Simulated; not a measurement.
**GeNH3 (singlet): HSE06, B2PLYP over a scan of the distance Ge1–H4, cc-pVDZ**

Aim: run GeNH3 (singlet) with these functionals over a scan of the distance Ge1–H4, and hold them against the top wave-function level at the same points.

Computed with an electronic-structure code, Gaussian basis. Level: cc-pVDZ, all electrons in the functionals, frozen cores in the correlation of double hybrids and RPA.

Plan: HSE06, B2PLYP, at 1.232 Å; 1.361 Å; 1.529 Å; 1.706 Å; 1.846 Å; 2.138 Å; 2.408 Å; 2.853 Å; 3.410 Å; 4.203 Å; 5.203 Å.

16 further runs of the same task are left out: 1 for a mislabelled method, 11 that didn't finish, 4 set aside as unsound or not needed.

**1. The geometry**

The geometry derives from a PBE0/def2-TZVP stationary point (not a proven minimum). One bond is set to the value named and the two fragments are kept rigid. No spin-orbit coupling is included. The filled d shell of Ge may be among the frozen orbitals whatever the setting's name suggests; the logs give the count.

5 atoms, charge 0, spin multiplicity 1.

Atoms are counted from 1 here; the program's logs count them from 0.

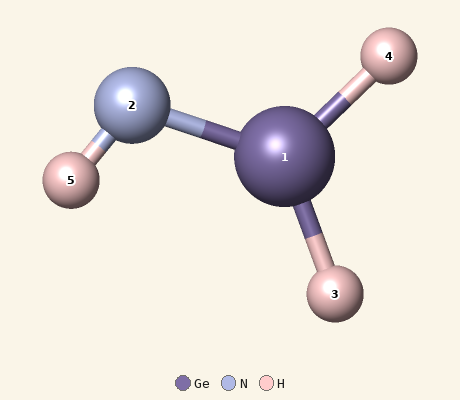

The structure; germanium purple, nitrogen light blue, hydrogen pink; atoms are numbered from 1 in the order of the file.

No dispersion term is added. HSE06 is the plane-wave form.

The geometry shown and the zero of energy belong to the point 1.529 Å. The yardstick, UCCSD(T), and other wave-function levels (R restricted, U unrestricted, valence and pair active spaces) come from earlier runs.

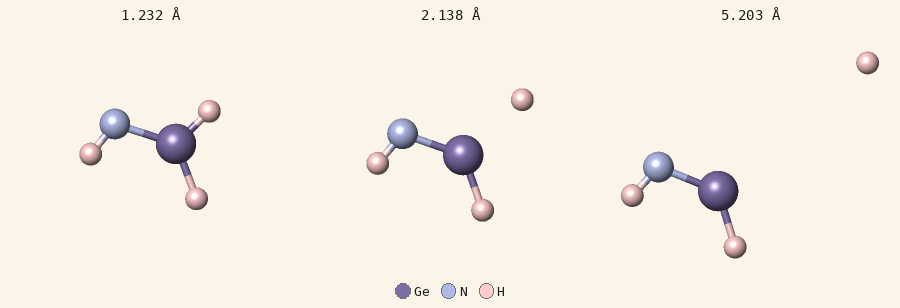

Three points of the scan; sticks are drawn by distance.

**2. HSE06, 1.232 Å**

in.yaml reads:

```yaml
crystal:
  periodic: [false, false, false]
  atoms:
    - {symbol: Ge, position_ang: [0.000000, 0.010739, 0.272060]}
    - {symbol: N, position_ang: [0.000000, -0.131285, -1.425457]}
    - {symbol: H, position_ang: [0.000000, 1.289823, 1.134350]}
    - {symbol: H, position_ang: [0.000000, -1.027164, 0.935822]}
    - {symbol: H, position_ang: [0.000000, 0.787761, -1.868287]}
basis:
  gaussian: {orbitals: cc-pVDZ}
magnetization: {spin_polarized: true, initial_magnetization: 0}
hamiltonian: {xc: {name: HSE06}}
```

Command:

```
dft run in.yaml --threads 1 --pin off --events-out ev --progress --plain --max-ram 2393MiB
```

What it wrote, shortened:

```text
Functional definition: HSE06
  name "HSE06"
  cite "Heyd, Scuseria & Ernzerhof, J. Chem. Phys. 118, 8207 (2003) doi:10.1063/1.1564060"
  cite "Krukau, Vydrov, Izmaylov & Scuseria, J. Chem. Phys. 125, 224106 (2006) doi:10.1063/1.2404663"
  cite "Heyd & Scuseria, J. Chem. Phys. 120, 7274 (2004) doi:10.1063/1.1668634"
  cite "Ernzerhof & Perdew, J. Chem. Phys. 109, 3313 (1998) doi:10.1063/1.476928"
  cite "Perdew, Burke & Ernzerhof, Phys. Rev. Lett. 77, 3865 (1996) doi:10.1103/PhysRevLett.77.3865"
  parent pbe
[...]
  # The whole range is PBE's own exchange, as in plane waves. The composition of these papers is wPBEh.
[...]
592 factors; integrals over basis functions are off by at most 1.1e-3 eV
51 factors; integrals over basis functions are off by at most 9.2e-7 eV
[...]
mean field -58044.20380670 eV, -2133.0851461218 hartree, gradient 2.8e-5 eV, S^2 0.000000; 1 other end points of the search recorded, 0 dependent functions left out
reference -58044.20383577 eV, -2133.0851471903 hartree; 21, 21 occupied and 35, 35 virtual orbitals, 592 factors
Total energy: -58044.20383577 eV, -2133.0851471903 hartree
```

Wall time 2.3 s (1 thread of Arm Neoverse V2, shared host).

From the report: ⟨S²⟩ of the determinant 0.000 (pure singlet: 0.00).

**3. HSE06, 1.361 Å**

in.yaml reads:

```yaml
crystal:
  periodic: [false, false, false]
  atoms:
    - {symbol: Ge, position_ang: [0.000000, 0.011961, 0.271279]}
    - {symbol: N, position_ang: [0.000000, -0.130063, -1.426238]}
    - {symbol: H, position_ang: [0.000000, 1.291045, 1.133569]}
    - {symbol: H, position_ang: [0.000000, -1.134619, 1.004542]}
    - {symbol: H, position_ang: [0.000000, 0.788983, -1.869068]}
basis:
  gaussian: {orbitals: cc-pVDZ}
magnetization: {spin_polarized: true, initial_magnetization: 0}
hamiltonian: {xc: {name: HSE06}}
```

The command is unchanged.

What it wrote, shortened:

```text
Functional definition: HSE06
  name "HSE06"
  cite "Heyd, Scuseria & Ernzerhof, J. Chem. Phys. 118, 8207 (2003) doi:10.1063/1.1564060"
  cite "Krukau, Vydrov, Izmaylov & Scuseria, J. Chem. Phys. 125, 224106 (2006) doi:10.1063/1.2404663"
  cite "Heyd & Scuseria, J. Chem. Phys. 120, 7274 (2004) doi:10.1063/1.1668634"
  cite "Ernzerhof & Perdew, J. Chem. Phys. 109, 3313 (1998) doi:10.1063/1.476928"
[...]
593 factors; integrals over basis functions are off by at most 1.1e-3 eV
51 factors; integrals over basis functions are off by at most 9.0e-7 eV
[...]
mean field -58045.12680817 eV, -2133.1190658001 hartree, gradient 2.9e-5 eV, S^2 0.000000; 1 other end points of the search recorded, 0 dependent functions left out
reference -58045.12683709 eV, -2133.1190668630 hartree; 21, 21 occupied and 35, 35 virtual orbitals, 593 factors
Total energy: -58045.12683709 eV, -2133.1190668630 hartree
```

Run time: 2.3 s. Hardware: 1 thread of Arm Neoverse V2, shared host.

From the report: ⟨S²⟩ of the determinant 0.000 (pure singlet: 0.00).

**4. HSE06, 1.529 Å**

in.yaml reads:

```yaml
crystal:
  periodic: [false, false, false]
  atoms:
    - {symbol: Ge, position_ang: [0.000000, 0.013551, 0.270262]}
    - {symbol: N, position_ang: [0.000000, -0.128473, -1.427255]}
    - {symbol: H, position_ang: [0.000000, 1.292635, 1.132552]}
    - {symbol: H, position_ang: [0.000000, -1.274515, 1.094008]}
    - {symbol: H, position_ang: [0.000000, 0.790573, -1.870085]}
basis:
  gaussian: {orbitals: cc-pVDZ}
magnetization: {spin_polarized: true, initial_magnetization: 0}
hamiltonian: {xc: {name: HSE06}}
```

Launched as before.

What it wrote, shortened:

```text
Functional definition: HSE06
  name "HSE06"
  cite "Heyd, Scuseria & Ernzerhof, J. Chem. Phys. 118, 8207 (2003) doi:10.1063/1.1564060"
  cite "Krukau, Vydrov, Izmaylov & Scuseria, J. Chem. Phys. 125, 224106 (2006) doi:10.1063/1.2404663"
  cite "Heyd & Scuseria, J. Chem. Phys. 120, 7274 (2004) doi:10.1063/1.1668634"
  cite "Ernzerhof & Perdew, J. Chem. Phys. 109, 3313 (1998) doi:10.1063/1.476928"
[...]
593 factors; integrals over basis functions are off by at most 1.1e-3 eV
51 factors; integrals over basis functions are off by at most 8.8e-7 eV
[...]
mean field -58045.46023357 eV, -2133.1313189576 hartree, gradient 2.5e-5 eV, S^2 0.000000; 1 other end points of the search recorded, 0 dependent functions left out
reference -58045.46026238 eV, -2133.1313200163 hartree; 21, 21 occupied and 35, 35 virtual orbitals, 593 factors
Total energy: -58045.46026238 eV, -2133.1313200163 hartree
```

Run time: 2.5 s. Hardware: 1 thread of Arm Neoverse V2, shared host.

From the report: ⟨S²⟩ of the determinant 0.000 (pure singlet: 0.00).

**5. HSE06, 1.706 Å**

in.yaml reads:

```yaml
crystal:
  periodic: [false, false, false]
  atoms:
    - {symbol: Ge, position_ang: [0.000000, 0.015228, 0.269190]}
    - {symbol: N, position_ang: [0.000000, -0.126796, -1.428327]}
    - {symbol: H, position_ang: [0.000000, 1.294312, 1.131480]}
    - {symbol: H, position_ang: [0.000000, -1.421999, 1.188327]}
    - {symbol: H, position_ang: [0.000000, 0.792250, -1.871157]}
basis:
  gaussian: {orbitals: cc-pVDZ}
magnetization: {spin_polarized: true, initial_magnetization: 0}
hamiltonian: {xc: {name: HSE06}}
```

Launched as before.

What it wrote, shortened:

```text
Functional definition: HSE06
  name "HSE06"
  cite "Heyd, Scuseria & Ernzerhof, J. Chem. Phys. 118, 8207 (2003) doi:10.1063/1.1564060"
  cite "Krukau, Vydrov, Izmaylov & Scuseria, J. Chem. Phys. 125, 224106 (2006) doi:10.1063/1.2404663"
  cite "Heyd & Scuseria, J. Chem. Phys. 120, 7274 (2004) doi:10.1063/1.1668634"
  cite "Ernzerhof & Perdew, J. Chem. Phys. 109, 3313 (1998) doi:10.1063/1.476928"
[...]
594 factors; integrals over basis functions are off by at most 1.1e-3 eV
51 factors; integrals over basis functions are off by at most 8.6e-7 eV
[...]
mean field -58045.25271932 eV, -2133.1236929497 hartree, gradient 2.5e-5 eV, S^2 0.000000; 1 other end points of the search recorded, 0 dependent functions left out
reference -58045.25274819 eV, -2133.1236940107 hartree; 21, 21 occupied and 35, 35 virtual orbitals, 594 factors
Total energy: -58045.25274819 eV, -2133.1236940107 hartree
```

It took 2.3 s on 1 thread of Arm Neoverse V2, shared host.

From the report: ⟨S²⟩ of the determinant 0.000 (pure singlet: 0.00).

From 1.529 Å: +0.208 eV.

**6. HSE06, 1.846 Å**

in.yaml reads:

```yaml
crystal:
  periodic: [false, false, false]
  atoms:
    - {symbol: Ge, position_ang: [0.000000, 0.016554, 0.268342]}
    - {symbol: N, position_ang: [0.000000, -0.125470, -1.429175]}
    - {symbol: H, position_ang: [0.000000, 1.295638, 1.130632]}
    - {symbol: H, position_ang: [0.000000, -1.538617, 1.262907]}
    - {symbol: H, position_ang: [0.000000, 0.793576, -1.872005]}
basis:
  gaussian: {orbitals: cc-pVDZ}
magnetization: {spin_polarized: true, initial_magnetization: 0}
hamiltonian: {xc: {name: HSE06}}
```

Same command.

What it wrote, shortened:

```text
Functional definition: HSE06
  name "HSE06"
  cite "Heyd, Scuseria & Ernzerhof, J. Chem. Phys. 118, 8207 (2003) doi:10.1063/1.1564060"
  cite "Krukau, Vydrov, Izmaylov & Scuseria, J. Chem. Phys. 125, 224106 (2006) doi:10.1063/1.2404663"
  cite "Heyd & Scuseria, J. Chem. Phys. 120, 7274 (2004) doi:10.1063/1.1668634"
  cite "Ernzerhof & Perdew, J. Chem. Phys. 109, 3313 (1998) doi:10.1063/1.476928"
[...]
594 factors; integrals over basis functions are off by at most 1.1e-3 eV
51 factors; integrals over basis functions are off by at most 8.5e-7 eV
[...]
mean field -58044.89263123 eV, -2133.1104599564 hartree, gradient 2.8e-5 eV, S^2 0.000000; 1 other end points of the search recorded, 0 dependent functions left out
reference -58044.89266027 eV, -2133.1104610236 hartree; 21, 21 occupied and 35, 35 virtual orbitals, 594 factors
Total energy: -58044.89266027 eV, -2133.1104610236 hartree
```

Wall time 2.3 s (1 thread of Arm Neoverse V2, shared host).

From the report: ⟨S²⟩ of the determinant 0.000 (pure singlet: 0.00).

From 1.529 Å: +0.568 eV.

**7. HSE06, 2.138 Å**

in.yaml reads:

```yaml
crystal:
  periodic: [false, false, false]
  atoms:
    - {symbol: Ge, position_ang: [0.000000, 0.019319, 0.266574]}
    - {symbol: N, position_ang: [0.000000, -0.122705, -1.430943]}
    - {symbol: H, position_ang: [0.000000, 1.298403, 1.128864]}
    - {symbol: H, position_ang: [0.000000, -1.781849, 1.418459]}
    - {symbol: H, position_ang: [0.000000, 0.796341, -1.873773]}
basis:
  gaussian: {orbitals: cc-pVDZ}
magnetization: {spin_polarized: true, initial_magnetization: 0}
hamiltonian: {xc: {name: HSE06}}
```

Same command.

What it wrote, shortened:

```text
Functional definition: HSE06
  name "HSE06"
  cite "Heyd, Scuseria & Ernzerhof, J. Chem. Phys. 118, 8207 (2003) doi:10.1063/1.1564060"
  cite "Krukau, Vydrov, Izmaylov & Scuseria, J. Chem. Phys. 125, 224106 (2006) doi:10.1063/1.2404663"
  cite "Heyd & Scuseria, J. Chem. Phys. 120, 7274 (2004) doi:10.1063/1.1668634"
  cite "Ernzerhof & Perdew, J. Chem. Phys. 109, 3313 (1998) doi:10.1063/1.476928"
[...]
593 factors; integrals over basis functions are off by at most 1.1e-3 eV
51 factors; integrals over basis functions are off by at most 1.1e-6 eV
[...]
mean field -58043.95642492 eV, -2133.0760550092 hartree, gradient 3.1e-5 eV, S^2 0.000000; 1 other end points of the search recorded, 0 dependent functions left out
reference -58043.95645459 eV, -2133.0760560994 hartree; 21, 21 occupied and 35, 35 virtual orbitals, 593 factors
Total energy: -58043.95645459 eV, -2133.0760560994 hartree
```

Wall time 2.4 s (1 thread of Arm Neoverse V2, shared host).

From the report: ⟨S²⟩ of the determinant 0.000 (pure singlet: 0.00).

From 1.529 Å: +1.504 eV.

**8. HSE06, 2.408 Å**

in.yaml reads:

```yaml
crystal:
  periodic: [false, false, false]
  atoms:
    - {symbol: Ge, position_ang: [0.000000, 0.021876, 0.264938]}
    - {symbol: N, position_ang: [0.000000, -0.120148, -1.432579]}
    - {symbol: H, position_ang: [0.000000, 1.300960, 1.127228]}
    - {symbol: H, position_ang: [0.000000, -2.006755, 1.562291]}
    - {symbol: H, position_ang: [0.000000, 0.798898, -1.875409]}
basis:
  gaussian: {orbitals: cc-pVDZ}
magnetization: {spin_polarized: true, initial_magnetization: 0}
hamiltonian: {xc: {name: HSE06}}
```

Launched as before.

What it wrote, shortened:

```text
Functional definition: HSE06
  name "HSE06"
  cite "Heyd, Scuseria & Ernzerhof, J. Chem. Phys. 118, 8207 (2003) doi:10.1063/1.1564060"
  cite "Krukau, Vydrov, Izmaylov & Scuseria, J. Chem. Phys. 125, 224106 (2006) doi:10.1063/1.2404663"
  cite "Heyd & Scuseria, J. Chem. Phys. 120, 7274 (2004) doi:10.1063/1.1668634"
  cite "Ernzerhof & Perdew, J. Chem. Phys. 109, 3313 (1998) doi:10.1063/1.476928"
[...]
593 factors; integrals over basis functions are off by at most 1.2e-3 eV
51 factors; integrals over basis functions are off by at most 1.5e-6 eV
[...]
mean field -58043.09662134 eV, -2133.0444578101 hartree, gradient 9.4e-6 eV, S^2 0.000000; 2 other end points of the search recorded, 0 dependent functions left out
reference -58043.09665200 eV, -2133.0444589369 hartree; 21, 21 occupied and 35, 35 virtual orbitals, 593 factors
Total energy: -58043.09665200 eV, -2133.0444589369 hartree
```

It took 3.1 s on 1 thread of Arm Neoverse V2, shared host.

From the report: ⟨S²⟩ of the determinant 0.000 (pure singlet: 0.00).

From 1.529 Å: +2.364 eV.

**9. HSE06, 2.853 Å**

in.yaml reads:

```yaml
crystal:
  periodic: [false, false, false]
  atoms:
    - {symbol: Ge, position_ang: [0.000000, 0.026090, 0.262243]}
    - {symbol: N, position_ang: [0.000000, -0.115934, -1.435274]}
    - {symbol: H, position_ang: [0.000000, 1.305174, 1.124533]}
    - {symbol: H, position_ang: [0.000000, -2.377433, 1.799348]}
    - {symbol: H, position_ang: [0.000000, 0.803112, -1.878104]}
basis:
  gaussian: {orbitals: cc-pVDZ}
magnetization: {spin_polarized: true, initial_magnetization: 0}
hamiltonian: {xc: {name: HSE06}}
```

Launched as before.

What it wrote, shortened:

```text
Functional definition: HSE06
  name "HSE06"
  cite "Heyd, Scuseria & Ernzerhof, J. Chem. Phys. 118, 8207 (2003) doi:10.1063/1.1564060"
  cite "Krukau, Vydrov, Izmaylov & Scuseria, J. Chem. Phys. 125, 224106 (2006) doi:10.1063/1.2404663"
  cite "Heyd & Scuseria, J. Chem. Phys. 120, 7274 (2004) doi:10.1063/1.1668634"
  cite "Ernzerhof & Perdew, J. Chem. Phys. 109, 3313 (1998) doi:10.1063/1.476928"
[...]
594 factors; integrals over basis functions are off by at most 1.2e-3 eV
51 factors; integrals over basis functions are off by at most 2.5e-6 eV
[...]
mean field -58042.21196686 eV, -2133.0119473579 hartree, gradient 2.1e-5 eV, S^2 0.672576; 5 other end points of the search recorded, 0 dependent functions left out
reference -58042.21200093 eV, -2133.0119486097 hartree; 21, 21 occupied and 35, 35 virtual orbitals, 594 factors
Total energy: -58042.21200093 eV, -2133.0119486097 hartree
```

Wall time 7 s (1 thread of Arm Neoverse V2, shared host).

From the report: ⟨S²⟩ of the determinant 0.673 (pure singlet: 0.00). The determinant is far from a pure spin state, so its energy mixes those of several spin states (harmless only where they are near-degenerate, as at dissociation).

From 1.529 Å: +3.248 eV.

**10. HSE06, 3.410 Å**

in.yaml reads:

```yaml
crystal:
  periodic: [false, false, false]
  atoms:
    - {symbol: Ge, position_ang: [0.000000, 0.031364, 0.258870]}
    - {symbol: N, position_ang: [0.000000, -0.110660, -1.438647]}
    - {symbol: H, position_ang: [0.000000, 1.310448, 1.121160]}
    - {symbol: H, position_ang: [0.000000, -2.841405, 2.096068]}
    - {symbol: H, position_ang: [0.000000, 0.808386, -1.881477]}
basis:
  gaussian: {orbitals: cc-pVDZ}
magnetization: {spin_polarized: true, initial_magnetization: 0}
hamiltonian: {xc: {name: HSE06}}
```

Same command.

What it wrote, shortened:

```text
Functional definition: HSE06
  name "HSE06"
  cite "Heyd, Scuseria & Ernzerhof, J. Chem. Phys. 118, 8207 (2003) doi:10.1063/1.1564060"
  cite "Krukau, Vydrov, Izmaylov & Scuseria, J. Chem. Phys. 125, 224106 (2006) doi:10.1063/1.2404663"
  cite "Heyd & Scuseria, J. Chem. Phys. 120, 7274 (2004) doi:10.1063/1.1668634"
  cite "Ernzerhof & Perdew, J. Chem. Phys. 109, 3313 (1998) doi:10.1063/1.476928"
[...]
595 factors; integrals over basis functions are off by at most 1.2e-3 eV
51 factors; integrals over basis functions are off by at most 4.3e-6 eV
[...]
mean field -58041.91853636 eV, -2133.0011639857 hartree, gradient 7.7e-5 eV, S^2 0.953848; 5 other end points of the search recorded, 0 dependent functions left out
reference -58041.91857301 eV, -2133.0011653326 hartree; 21, 21 occupied and 35, 35 virtual orbitals, 595 factors
Total energy: -58041.91857301 eV, -2133.0011653326 hartree
```

Run time: 6 s. Hardware: 1 thread of Arm Neoverse V2, shared host.

From the report: ⟨S²⟩ of the determinant 0.954 (pure singlet: 0.00). The determinant is far from a pure spin state, so its energy mixes those of several spin states (harmless only where they are near-degenerate, as at dissociation).

From 1.529 Å: +3.542 eV.

**11. HSE06, 4.203 Å**

in.yaml reads:

```yaml
crystal:
  periodic: [false, false, false]
  atoms:
    - {symbol: Ge, position_ang: [0.000000, 0.038873, 0.254068]}
    - {symbol: N, position_ang: [0.000000, -0.103151, -1.443449]}
    - {symbol: H, position_ang: [0.000000, 1.317957, 1.116358]}
    - {symbol: H, position_ang: [0.000000, -3.501962, 2.518509]}
    - {symbol: H, position_ang: [0.000000, 0.815895, -1.886279]}
basis:
  gaussian: {orbitals: cc-pVDZ}
magnetization: {spin_polarized: true, initial_magnetization: 0}
hamiltonian: {xc: {name: HSE06}}
```

Same command.

What it wrote, shortened:

```text
Functional definition: HSE06
  name "HSE06"
  cite "Heyd, Scuseria & Ernzerhof, J. Chem. Phys. 118, 8207 (2003) doi:10.1063/1.1564060"
  cite "Krukau, Vydrov, Izmaylov & Scuseria, J. Chem. Phys. 125, 224106 (2006) doi:10.1063/1.2404663"
  cite "Heyd & Scuseria, J. Chem. Phys. 120, 7274 (2004) doi:10.1063/1.1668634"
  cite "Ernzerhof & Perdew, J. Chem. Phys. 109, 3313 (1998) doi:10.1063/1.476928"
[...]
595 factors; integrals over basis functions are off by at most 1.2e-3 eV
51 factors; integrals over basis functions are off by at most 7.5e-6 eV
[...]
mean field -58041.84745368 eV, -2132.9985517456 hartree, gradient 2.4e-5 eV, S^2 1.013080; 5 other end points of the search recorded, 0 dependent functions left out
reference -58041.84749366 eV, -2132.9985532149 hartree; 21, 21 occupied and 35, 35 virtual orbitals, 595 factors
Total energy: -58041.84749366 eV, -2132.9985532149 hartree
```

It took 6.5 s on 1 thread of Arm Neoverse V2, shared host.

From the report: ⟨S²⟩ of the determinant 1.013 (pure singlet: 0.00). The determinant is far from a pure spin state, so its energy mixes those of several spin states (harmless only where they are near-degenerate, as at dissociation).

From 1.529 Å: +3.613 eV.

**12. HSE06, 5.203 Å**

in.yaml reads:

```yaml
crystal:
  periodic: [false, false, false]
  atoms:
    - {symbol: Ge, position_ang: [0.000000, 0.048343, 0.248012]}
    - {symbol: N, position_ang: [0.000000, -0.093681, -1.449505]}
    - {symbol: H, position_ang: [0.000000, 1.327427, 1.110302]}
    - {symbol: H, position_ang: [0.000000, -4.334947, 3.051220]}
    - {symbol: H, position_ang: [0.000000, 0.825365, -1.892335]}
basis:
  gaussian: {orbitals: cc-pVDZ}
magnetization: {spin_polarized: true, initial_magnetization: 0}
hamiltonian: {xc: {name: HSE06}}
```

Same command.

What it wrote, shortened:

```text
Functional definition: HSE06
  name "HSE06"
  cite "Heyd, Scuseria & Ernzerhof, J. Chem. Phys. 118, 8207 (2003) doi:10.1063/1.1564060"
  cite "Krukau, Vydrov, Izmaylov & Scuseria, J. Chem. Phys. 125, 224106 (2006) doi:10.1063/1.2404663"
  cite "Heyd & Scuseria, J. Chem. Phys. 120, 7274 (2004) doi:10.1063/1.1668634"
  cite "Ernzerhof & Perdew, J. Chem. Phys. 109, 3313 (1998) doi:10.1063/1.476928"
[...]
594 factors; integrals over basis functions are off by at most 1.2e-3 eV
51 factors; integrals over basis functions are off by at most 1.2e-5 eV
[...]
mean field -58041.83706912 eV, -2132.9981701198 hartree, gradient 1.4e-5 eV, S^2 1.019109; 4 other end points of the search recorded, 0 dependent functions left out
reference -58041.83711195 eV, -2132.9981716938 hartree; 21, 21 occupied and 35, 35 virtual orbitals, 594 factors
Total energy: -58041.83711195 eV, -2132.9981716938 hartree
```

It took 6.5 s on 1 thread of Arm Neoverse V2, shared host.

From the report: ⟨S²⟩ of the determinant 1.019 (pure singlet: 0.00). The determinant is far from a pure spin state, so its energy mixes those of several spin states (harmless only where they are near-degenerate, as at dissociation).

From 1.529 Å: +3.623 eV.

**13. B2PLYP, 1.232 Å**

in.yaml reads:

```yaml
crystal:
  periodic: [false, false, false]
  atoms:
    - {symbol: Ge, position_ang: [0.000000, 0.010739, 0.272060]}
    - {symbol: N, position_ang: [0.000000, -0.131285, -1.425457]}
    - {symbol: H, position_ang: [0.000000, 1.289823, 1.134350]}
    - {symbol: H, position_ang: [0.000000, -1.027164, 0.935822]}
    - {symbol: H, position_ang: [0.000000, 0.787761, -1.868287]}
basis:
  gaussian: {orbitals: cc-pVDZ}
magnetization: {spin_polarized: true, initial_magnetization: 0}
hamiltonian: {xc: {name: B2PLYP}}
correlation: {electrons: outside_noble_gas}
```

The command is unchanged.

What it wrote, shortened:

```text
Functional definition: B2PLYP
  name "B2PLYP"
  cite "Grimme, J. Chem. Phys. 124, 034108 (2006) doi:10.1063/1.2148954"
  cite "Becke, Phys. Rev. A 38, 3098 (1988) doi:10.1103/PhysRevA.38.3098"
  cite "Lee, Yang & Parr, Phys. Rev. B 37, 785 (1988) doi:10.1103/PhysRevB.37.785"
[...]
592 factors; integrals over basis functions are off by at most 1.1e-3 eV
[...]
mean field -58037.72838741 eV, -2132.8471788521 hartree, gradient 5.9e-6 eV, S^2 0.000000; 3 other end points of the search recorded, 0 dependent functions left out
15 core orbitals not correlated: weight in the atoms' cores, before any rotation towards them, 0.996 or more for the frozen orbitals, at most 0.004 for the correlated occupied ones
reference -58037.72851503 eV, -2132.8471835419 hartree; 6, 6 occupied and 35, 35 virtual orbitals, 592 factors
second order -9.68535051 eV of doubles, -0.00000000 eV of singles
Total energy: -58040.34355966 eV, -2132.9432846598 hartree
```

Wall time 3.5 s (1 thread of Arm Neoverse V2, shared host).

From the report: ⟨S²⟩ of the determinant 0.000 (pure singlet: 0.00).

(Part 1 of 2 ends here.)
